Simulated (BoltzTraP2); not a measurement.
# InP: the thermopower peaks and the band gap

InP in the hexagonal space group P6₃mc, a = 4.111 Å and c = 6.755 Å. Bands from the unnamed code with r²SCAN, interpolated and summed by BoltzTraP2 with a constant relaxation time.

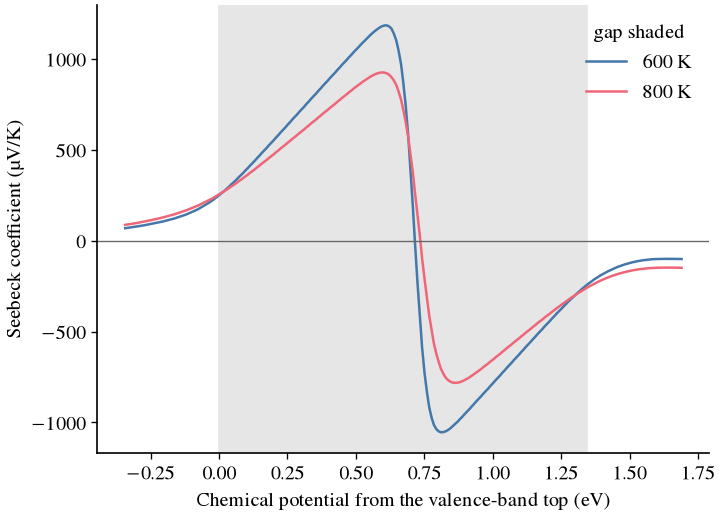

At 600 K S reaches 1185 µV/K on the hole side of the gap and −1055 µV/K on the electron side. It passes through zero at 0.72 eV, where the parts of holes and electrons cancel, close to the middle of the gap. The rule of Goldsmid and Sharp, E_g ≈ 2e|S|T at the largest |S|, gives 1.42 eV; the gap of these bands is 1.34 eV. r²SCAN tends to make gaps too small, and the peaks with them. The bands have no spin–orbit coupling, which in a crystal with In shifts and splits the band edges somewhat. InP usually takes another structure.

Values given without a source come from calculations.

Measured cost of this study's runs, whether or not they are used above (r2SCAN, InP, 4 atoms), all on 2 threads of AMD EPYC 7B13 (Zen 3), shared host:

| program | run | k-mesh | cutoff | dense mesh | wall time |
| --- | --- | --- | --- | --- | --- |
| unnamed code | SCF | 12×12×6 | 500 eV | – | 16 s |
| unnamed code | SCF, dense-mesh levels and bands, from a saved state | 12×12×6 | 500 eV | 18×18×8 | 45 s |
| BoltzTraP2 | BoltzTraP2 interpolation and integration | – | – | 18×18×8 | 8.3 s |
